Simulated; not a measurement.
Geometry relaxation of Si2H5BrO2

- system: Si2H5BrO2, SMILES O[SiH](Br)O[SiH3]
- method: RKS PBE-D4/def2-SVP

The geometry: force-field start.

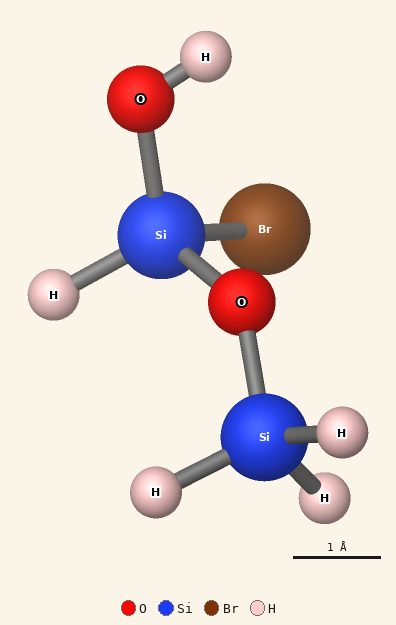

*The starting structure (ball-and-stick view, seen at an oblique angle).*

Bond lengths as drawn: Br–Si 2.19 Å, H–O 0.91 Å, H–Si 1.45 to 1.51 Å and O–Si 1.66 to 1.69 Å.

**Input**
```yaml
crystal:
  periodic: [false, false, false]
  atoms:
    - {symbol: O, position_ang: [-0.792800, -0.197600, 2.440900]}
    - {symbol: Si, position_ang: [-0.653000, 0.535200, 0.937700]}
    - {symbol: Br, position_ang: [0.375000, 2.453100, 1.219400]}
    - {symbol: O, position_ang: [0.354700, -0.436900, -0.000600]}
    - {symbol: Si, position_ang: [0.606900, -0.676200, -1.619500]}
    - {symbol: H, position_ang: [-0.013500, -0.321800, 2.895700]}
    - {symbol: H, position_ang: [-1.942900, 0.767300, 0.316600]}
    - {symbol: H, position_ang: [1.174200, 0.604800, -2.187000]}
    - {symbol: H, position_ang: [-0.636900, -1.031900, -2.267400]}
    - {symbol: H, position_ang: [1.611400, -1.747200, -1.732800]}
basis:
  gaussian: {orbitals: def2-SVP}
hamiltonian: {xc: pbe, dispersion: d4}
relax: {f_tol: 0.03, max_steps: 200}
```

**Log**
```
Functional definition: PBE
  name "PBE"
  cite "Perdew, Burke & Ernzerhof, Phys. Rev. Lett. 77, 3865 (1996) doi:10.1103/PhysRevLett.77.3865"
  parent pbe
  parameter kappa = 0.804
  parameter beta = 0.06672455060314922
  exchange = pbe_x(kappa = kappa, mu = beta*pi^2/3)
  correlation = pbe_c(beta = beta)
1313 factors; their error is unknown
mean field evaluation 1: about -89931.7139 eV, gradient 7.5e1 eV
mean field evaluation 2: about -89878.5971 eV, gradient 1.8e2 eV
mean field evaluation 4: about -89941.3734 eV, gradient 7.8e0 eV
mean field evaluation 8: about -89941.5038 eV, gradient 1.9e-1 eV
mean field evaluation 16: about -89941.3829 eV, gradient 1.0e-4 eV
mean field -89941.38291742 eV, -3305.2848577563 hartree, gradient 9.9e-6 eV, S^2 0.000000; 0 other end points of the search recorded, 0 dependent functions left out
the calculation of the forces begins
reference -89941.38295584 eV, -3305.2848591680 hartree; 42, 42 occupied and 79, 79 virtual orbitals, 1313 factors
relax step   1: F+E_penalty+E_count = -89941.64966500 eV  Δ(F+E_penalty+E_count) = +0.000e0 eV  max|allowed force component| = 3.630e0 eV/Å  Δτ_max = 0.0000 Å  (27 SCF iters, accepted)
these checks for a lower state are left out or cut short: starts, cluster_reference, orbital_swaps, neighbouring_geometries, increment
1313 factors; their error is unknown
mean field -89941.61778642 eV, -3305.2934890327 hartree, gradient 2.4e-5 eV, S^2 0.000000; 0 other end points of the search recorded, 0 dependent functions left out
[... from here on the field's lines of each further geometry are left out, up to the last ...]
relax step   2: F+E_penalty+E_count = -89941.88097863 eV  Δ(F+E_penalty+E_count) = -2.313e-1 eV  max|allowed force component| = 6.704e-1 eV/Å  Δτ_max = 0.0947 Å  (28 SCF iters, accepted)
relax step   3: F+E_penalty+E_count = -89941.90510328 eV  Δ(F+E_penalty+E_count) = -2.412e-2 eV  max|allowed force component| = 3.297e-1 eV/Å  Δτ_max = 0.0440 Å  (29 SCF iters, accepted)
relax step   4: F+E_penalty+E_count = -89941.90052846 eV  Δ(F+E_penalty+E_count) = +4.575e-3 eV  max|allowed force component| = 3.129e-1 eV/Å  Δτ_max = 0.0306 Å  (29 SCF iters, rejected (line search))
relax step   5: F+E_penalty+E_count = -89941.91022026 eV  Δ(F+E_penalty+E_count) = -5.117e-3 eV  max|allowed force component| = 1.074e-1 eV/Å  Δτ_max = 0.0150 Å  (30 SCF iters, accepted)
relax step   6: F+E_penalty+E_count = -89941.91783331 eV  Δ(F+E_penalty+E_count) = -7.613e-3 eV  max|allowed force component| = 8.920e-2 eV/Å  Δτ_max = 0.1000 Å  (28 SCF iters, accepted)
relax step   7: F+E_penalty+E_count = -89941.92220129 eV  Δ(F+E_penalty+E_count) = -4.368e-3 eV  max|allowed force component| = 2.391e-1 eV/Å  Δτ_max = 0.1479 Å  (28 SCF iters, accepted)
relax step   8: F+E_penalty+E_count = -89941.92461411 eV  Δ(F+E_penalty+E_count) = -2.413e-3 eV  max|allowed force component| = 1.241e-1 eV/Å  Δτ_max = 0.0315 Å  (29 SCF iters, accepted)
relax step   9: F+E_penalty+E_count = -89941.92774365 eV  Δ(F+E_penalty+E_count) = -3.130e-3 eV  max|allowed force component| = 7.088e-2 eV/Å  Δτ_max = 0.0495 Å  (28 SCF iters, accepted)
relax step  10: F+E_penalty+E_count = -89941.93000723 eV  Δ(F+E_penalty+E_count) = -2.264e-3 eV  max|allowed force component| = 2.520e-1 eV/Å  Δτ_max = 0.1432 Å  (28 SCF iters, accepted)
relax step  11: F+E_penalty+E_count = -89941.93308407 eV  Δ(F+E_penalty+E_count) = -3.077e-3 eV  max|allowed force component| = 6.270e-2 eV/Å  Δτ_max = 0.0311 Å  (29 SCF iters, accepted)
relax step  12: F+E_penalty+E_count = -89941.93365074 eV  Δ(F+E_penalty+E_count) = -5.667e-4 eV  max|allowed force component| = 3.568e-2 eV/Å  Δτ_max = 0.0264 Å  (29 SCF iters, accepted)
relax step  13: F+E_penalty+E_count = -89941.93384376 eV  Δ(F+E_penalty+E_count) = -1.930e-4 eV  max|allowed force component| = 2.586e-2 eV/Å  Δτ_max = 0.0227 Å  (29 SCF iters, accepted)
the calculation of the forces begins
reference -89941.66533491 eV, -3305.2952364077 hartree; 42, 42 occupied and 79, 79 virtual orbitals, 1313 factors
relax step  14: F+E_penalty+E_count = -89941.93400751 eV  Δ(F+E_penalty+E_count) = -1.637e-4 eV  max|allowed force component| = 2.038e-2 eV/Å  Δτ_max = 0.0388 Å  (28 SCF iters, accepted)
1313 factors; their error is unknown
mean field evaluation 128: about -89941.6653 eV, gradient 1.0e-5 eV
```

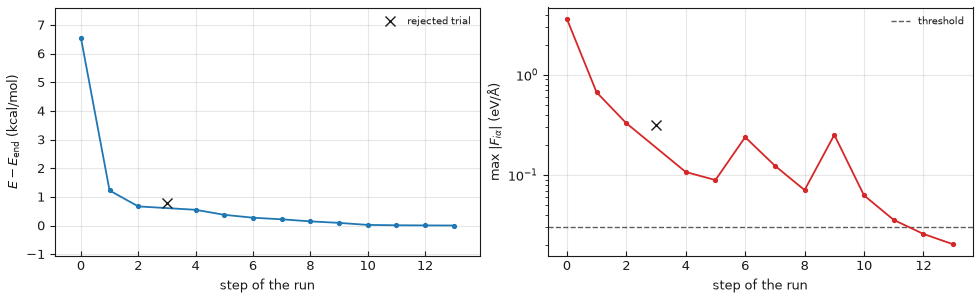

*Progress of the relaxation, step by step (the first geometry is step 0 here and step 1 in the log).*

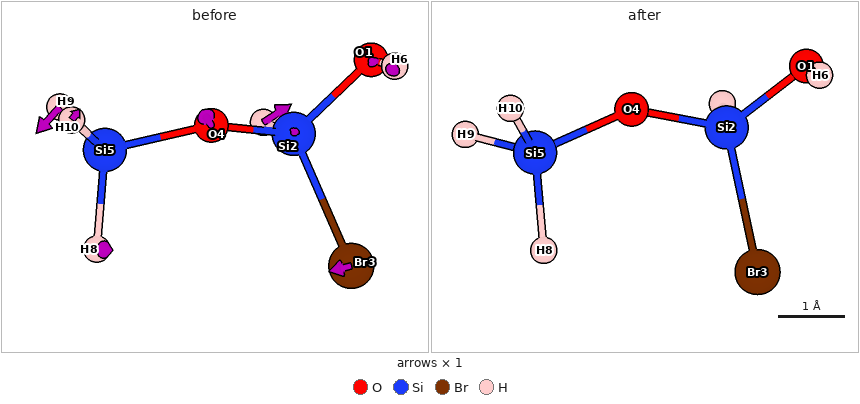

*Before (left) and after (right) the relaxation, at one scale (ball-and-stick view, seen at a tilt). The pink arrows give the displacements, at true length.*

After 13 geometry steps the energy has fallen by 6.56 kcal/mol. The largest force component goes from 3.6 to 0.02 eV/Å. The line search rejected the trial step at point 3 (counted from 0) and went back. The atom that moves furthest after the best rigid fit is H9 (0.56 Å). By element the largest moves are H 0.56 Å, O 0.53 Å, Br 0.39 Å, Si 0.14 Å. Distances before and after: O1–H6 0.911 → 0.974 Å, Si5–H9 1.447 → 1.503 Å, Si2–Br3 2.194 → 2.250 Å, Si2–H7 1.450 → 1.487 Å. Among the angles that change: Si2–O4–Si5 135.9° → 146.5°, O1–Si2–H7 112.3° → 106.1°, O1–Si2–O4 107.3° → 111.0°. (Atoms are counted from 1 in the order of the input.)

```
mean field -89941.66529635 eV, -3305.2952349904 hartree, gradient 1.4e-5 eV, S^2 0.000000; 1 other end points of the search recorded, 0 dependent functions left out
the calculation of the forces begins
reference -89941.66533491 eV, -3305.2952364077 hartree; 42, 42 occupied and 79, 79 virtual orbitals, 1313 factors
Total energy: -89941.93404607 eV, -3305.3051113606 hartree
Atom 0 at    -0.633751    -0.140520     2.513395 Å, force     0.007496     0.002148     0.007414 eV/Å
Atom 1 at    -0.781485     0.502622     0.991721 Å, force     0.016684    -0.019525     0.002569 eV/Å
Atom 2 at     0.321045     2.457364     0.831808 Å, force    -0.008042    -0.003585     0.002250 eV/Å
Atom 3 at    -0.148437    -0.518283    -0.148335 Å, force    -0.003259     0.012821    -0.011810 eV/Å
Atom 4 at     0.647512    -0.651164    -1.624221 Å, force    -0.004799    -0.008519     0.006924 eV/Å
Atom 5 at     0.270721    -0.323187     2.825707 Å, force    -0.020382     0.011030    -0.016088 eV/Å
Atom 6 at    -2.235572     0.734352     0.781633 Å, force     0.013606     0.000657     0.002824 eV/Å
Atom 7 at     1.463442     0.581760    -1.894736 Å, force    -0.002596    -0.004623     0.003230 eV/Å
Atom 8 at    -0.363608    -0.840277    -2.720432 Å, force     0.005783     0.002083     0.006442 eV/Å
Atom 9 at     1.543232    -1.853868    -1.553540 Å, force    -0.004491     0.007514    -0.003753 eV/Å
Dipole moment:     0.194390    -0.195221    -0.054997 e Å
```

**Summary**

- outcome: converged
- total energy: −89941.9340 eV
- mean-field energy: −89941.6653 eV
- dispersion energy: −0.2687 eV
- SCF solution under orbital rotations: stable
- largest force (length of the vector) at the end: 0.028 eV/Å
- dipole moment: 1.35 D
- hardware: 4 CPU threads, shared host
- wall time: 13 s (CPU time 44 s)
- peak memory: 0.21 GiB
